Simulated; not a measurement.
# Native defects in AlH₃

Native defects in AlH₃ (Fd3̄m): an H interstitial (H_i), placed in a void with 6 neighbours; H on an Al site (H_Al); an H vacancy (V_H); Al on an H site (Al_H). All were run with PBEsol. Each line is the lowest formation energy of one defect, its slope the charge, its dots the transition levels.

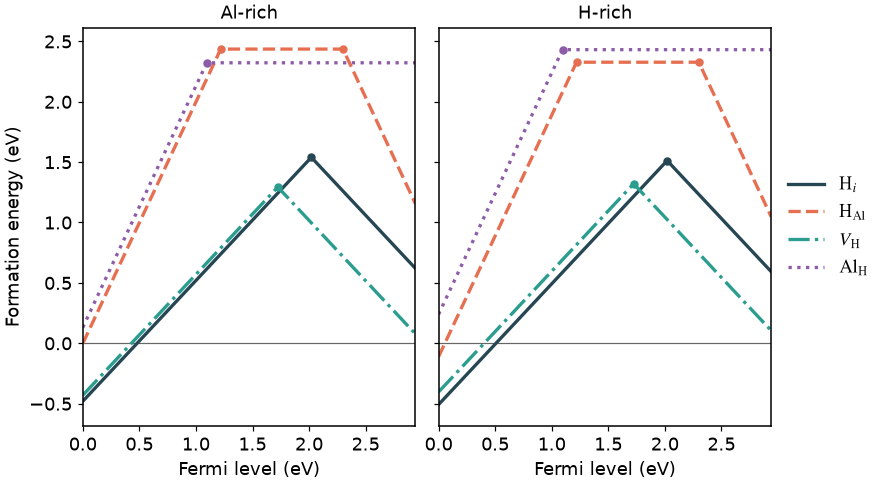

Under Al-rich conditions the cheapest of these four at the valence edge is H_i (+1, −0.48 eV) and at the conduction edge V_H (−1, 0.08 eV). The cheapest positive and the cheapest negative defect cost the same with the Fermi level 1.75 eV above the valence edge; with these defects alone it would settle close to there. Under H-rich conditions the cheapest of these four at the valence edge is H_i (+1, −0.51 eV) and at the conduction edge V_H (−1, 0.10 eV). The cheapest positive and the cheapest negative defect cost the same with the Fermi level 1.78 eV above the valence edge; with these defects alone it would settle close to there.

| defect | charge states | transition levels above the valence edge (eV) |
| --- | --- | --- |
| H_i | +1 to −1 | +1/−1 at 2.02 |
| H_Al | +2 to −2 | +2/0 at 1.22 and 0/−2 at 2.30 |
| V_H | +1 to −1 | +1/−1 at 1.72 |
| Al_H | +2 to 0 | +2/0 at 1.10 |

Charged states carry finite-size corrections of up to 1.32 eV. Where a line runs below zero the crystal would take up the defect until the Fermi level has moved. PBEsol gives a gap of 2.94 eV, probably less than the measured one, and it can misplace deep levels by several tenths of an eV. The host's structure is taken as given; whether AlH₃ has it at room conditions isn't tested. Compounds other than the host aren't considered in these limits.

Values given without a source come from calculations.

Measured cost of this study's runs, whether or not they are used above, on shared hosts:

| run | level | formula | atoms | charge | k-mesh | cutoff | hardware | runs | wall time |
| --- | --- | --- | --- | --- | --- | --- | --- | --- | --- |
| relaxation of atoms | PBEsol | various | 63 to 65 | -2 to +2 | 1×1×1 | 420 eV | 4 threads of Arm Neoverse V1 | 10 | 5.1 to 89 s each |
| relaxation of atoms | PBEsol, spin-polarised | Al16H49; Al16H47; Al17H47 | 63 to 65 | -2 to +1 | 1×1×1 | 420 eV | 4 threads of Arm Neoverse V1 | 6 | 24 to 97 s each |
| SCF and bands | PBEsol | AlH3 | 16 | 0 | 6×6×6 | 420 eV | 4 threads of Arm Neoverse V1 | 6 | 8 to 8.6 s each |
| SCF, from a saved state | PBEsol | Al16H49; Al16H47; Al17H47 | 63 to 65 | -2 to +2 | 2×2×2 | 420 eV | 4 threads of Arm Neoverse V1 | 12 | 15 to 21 s each |
| SCF, from a saved state | PBEsol, spin-polarised | Al16H49; Al16H47 | 63 to 65 | 0 | 2×2×2 | 420 eV | 4 threads of Arm Neoverse V1 | 5 | 36 to 43 s each |
| SCF and fields at the nuclei, from a saved state | PBEsol, spin-polarised | Al16H49; Al16H47; Al17H47 | 63 to 65 | -2 to +1 | 2×2×2 | 420 eV | 4 threads of Arm Neoverse V1 | 6 | 45 to 61 s each |
| SCF | PBEsol | AlH3 | 64 | 0 | 2×2×2 | 420 eV | 4 threads of Arm Neoverse V1 | 3 | 6.1 to 6.6 s each |
| place-levels (post-processing) | PBEsol | Al16H49; Al16H47; Al17H47 | 63 to 65 | 0 | – | – | 4 threads of Arm Neoverse V1 | 3 | 0.36 to 0.8 s each |
| relaxation of atoms | PBEsol | Al15H49; AlH3 | 64 | -2 to +2 | 1×1×1 | 420 eV | 4 threads of Arm Neoverse V2 | 4 | 4.3 to 91 s each |
| relaxation of atoms | PBEsol, spin-polarised | Al15H49 | 64 | -1 to +1 | 1×1×1 | 420 eV | 4 threads of Arm Neoverse V2 | 3 | 93 s to 2.5 min each |
| SCF and bands | PBEsol | AlH3 | 16 | 0 | 6×6×6 | 420 eV | 4 threads of Arm Neoverse V2 | 2 | 6.4 to 6.6 s each |
| SCF, from a saved state | PBEsol | Al15H49 | 64 | -2 to +2 | 2×2×2 | 420 eV | 4 threads of Arm Neoverse V2 | 7 | 11 to 17 s each |
| SCF and fields at the nuclei, from a saved state | PBEsol, spin-polarised | Al15H49 | 64 | -1 to +1 | 2×2×2 | 420 eV | 4 threads of Arm Neoverse V2 | 3 | 35 to 38 s each |
| SCF | PBEsol | AlH3 | 64 | 0 | 2×2×2 | 420 eV | 4 threads of Arm Neoverse V2 | 1 | 4.8 s |
| place-levels (post-processing) | PBEsol | Al15H49 | 64 | 0 | – | – | 4 threads of Arm Neoverse V2 | 1 | 0.55 s |

Each time is that of one step. Some steps read the files of earlier runs, which need not all be listed here.
